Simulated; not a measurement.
# The band structure of BaC₂ at 150 K

BaC₂ (space group I4/mmm) as one snapshot of a short molecular-dynamics run at 150 K. The left panel holds the bands of the unchanged small cell, the right one the changed cell's states, each weighed by how much of the small cell's wave vector k it holds. For this picture levels are drawn 120 meV wide (full width at half height); bright means much weight. Lines join levels by number, so crossings can look like narrow gaps. Computed with LDA (a plane-wave cutoff of 420 eV and 4 × 4 × 4 k-points). Zero is the highest filled state on the path of each.

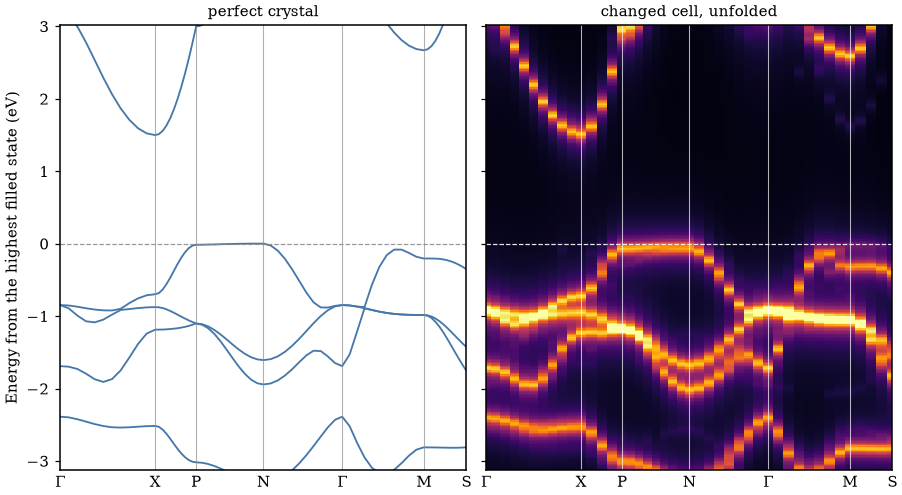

Below the highest filled state on the path, down to −3.1 eV, 34 % of the weight still sits in levels that hold at least 0.8 of a state (levels at one energy counted together); 44 % is spread over levels that hold less than half. So many levels share a small-cell state among them. In a supercell even a slight disorder does that, since it mixes the states that fold onto one energy. The gap on this path stays at 1.51 eV to within 0.03 eV. One set of positions of 24 atoms is shown; an average over many would turn the separate levels into smooth, broadened bands. The structure is taken as given: this run doesn't tell whether it is the form that the compound takes at room conditions. Spin–orbit coupling is left out.

What the underlying runs cost (LDA, BaC2, cutoff 420 eV), all on 2 threads of Arm Neoverse V1, shared host:

| run | atoms | k-mesh | dense mesh | wall time |
| --- | --- | --- | --- | --- |
| SCF, states at listed k-points and DOS | 24 | 4×4×4 | – | 7 min |
| SCF, bands and DOS | 3 | 10×10×10 | 12×12×12 | 11 s |
